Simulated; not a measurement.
# ScZn (Pm-3m): scan of the energy under strain, by script

What does a strain cost in ScZn (Pm-3m)? Aim: a scan of the energy under strain, for ScZn (Pm-3m), run from a script.

Program: the Python package of the program. Level of theory: DFT PBEsol, plane waves, PAW. These are calculated values, not measurements.

## Step 1: Starting point

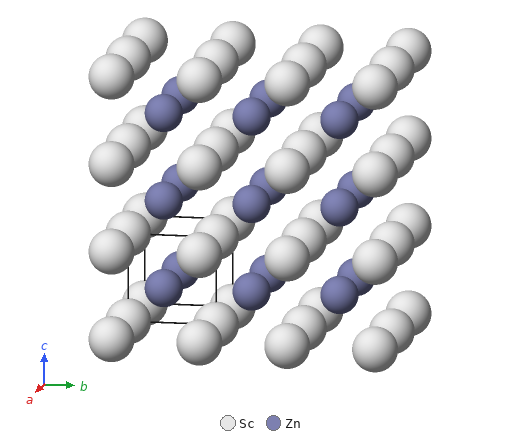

The structure that the script starts from, seen slightly off an axis (scandium white, zinc blue). 2×3×3 cells are drawn. Atoms on cell faces are repeated.

No structure file is read: the coordinates are typed or built in the script.

## Step 2: The script

sczn.py

```python
import warnings

import dft as az
import numpy as np

vectors0 = np.array([
    [3.35, 0.0, 0.0],
    [0.0, 3.35, 0.0],
    [0.0, 0.0, 3.35],
])
sites = [
    ("Sc", [0.0, 0.0, 0.0]),
    ("Zn", [0.5, 0.5, 0.5]),
]


def build(cell):
    crystal = az.Crystal(lattice=az.Lattice.of(cell))
    for symbol, position in sites:
        crystal = crystal.atom(symbol, position)
    return crystal

warnings.simplefilter("ignore", az.DeckWarning)

values = np.linspace(-0.05, 0.05, 5)
energies = []
for d in values:
    strain = np.array([[0, d / 2, 0], [d / 2, 0, 0], [0, 0, 0]])
    cell = vectors0 @ (np.eye(3) + strain)
    base = (
        build(cell).calculation()
        .pseudopotentials("paw")
        .basis(38 * az.Ry)
        .occupations("fermi_dirac")
        .functional(az.Functional.PBESOL)
        .kpoints(10, 10, 10)
    )
    rep = base.run(threads=1, pin="off").report
    energies.append(rep["free_energy_ev"] / len(sites))
    print(f"d = {d:+.4f}  F = {energies[-1]:.5f} eV/atom")
energies = np.array(energies)

for value, e in zip(values, energies):
    print(f"strain {value:7.3f}   E - Emin = {1000 * (e - energies.min()):9.3f} meV/atom")
np.savetxt("strain.csv", np.column_stack([values, energies]), fmt="%.6f", delimiter=",", header="strain,energy_eV_per_atom")
curvature = 2 * np.polyfit(values, energies, 3)[1]
volume = abs(np.linalg.det(vectors0)) / len(sites)
print(f"d2E/dd2 over the volume: {curvature / volume * 160.21766:.1f} GPa")
```

## Step 3: Launch

Run with:

```console
$ python sczn.py
```

Output:

```text
d = -0.0500  F = -2696.52196 eV/atom
d = -0.0250  F = -2696.52884 eV/atom
d = +0.0000  F = -2696.53114 eV/atom
d = +0.0250  F = -2696.52884 eV/atom
d = +0.0500  F = -2696.52196 eV/atom
strain  -0.050   E - Emin =     9.186 meV/atom
strain  -0.025   E - Emin =     2.303 meV/atom
strain   0.000   E - Emin =     0.000 meV/atom
strain   0.025   E - Emin =     2.303 meV/atom
strain   0.050   E - Emin =     9.186 meV/atom
d2E/dd2 over the volume: 62.6 GPa
```

It took 19 s on 1 thread of Intel Xeon Platinum 8488C (Sapphire Rapids), shared host; peak memory 0.5 GiB.

strain.csv, as written:

```csv
# strain,energy_eV_per_atom
-0.050000,-2696.521956
-0.025000,-2696.528840
0.000000,-2696.531142
0.025000,-2696.528840
0.050000,-2696.521956
```

Lines on the test bed's own set-up are left out of the output.

## Step 4: The engine's runs

The 5 runs, in the order started:

| run | strain | energy from run 3 (meV/atom) | SCF cycles | CPU time (s) |
| --- | --- | --- | --- | --- |
| 1 | -0.050 | 9.19 | 6 | 4.2 |
| 2 | -0.025 | 2.30 | 6 | 4.3 |
| 3 | 0.000 | 0.00 | 6 | 1.3 |
| 4 | 0.025 | 2.30 | 6 | 4.1 |
| 5 | 0.050 | 9.19 | 6 | 4.1 |

Energies are free energies F = E - TS of the smeared occupations. 

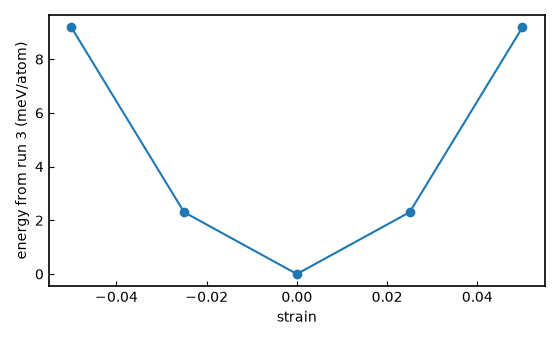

Energy against strain; lines join the points.

## Step 5: Results

```
                  quantity          value
curvature under the strain       62.6 GPa
             runs compared              5
           range of energy  9.19 meV/atom
      lowest point, strain          0.000
```

What this shows: Against the unstrained cell the energy per atom changes by +9.19 meV at one end of the scan and +9.19 meV at the other, and its second derivative over the volume is 62.6 GPa. Reading the output:
- The curvature belongs to this strain pattern and to the cell's stress; it equals a single elastic constant only for simple patterns.
- In a metal a curvature from energy changes of a few meV or less hangs on mesh and smearing, in size and even in sign.
- The ions keep their fractional positions (clamped ions).
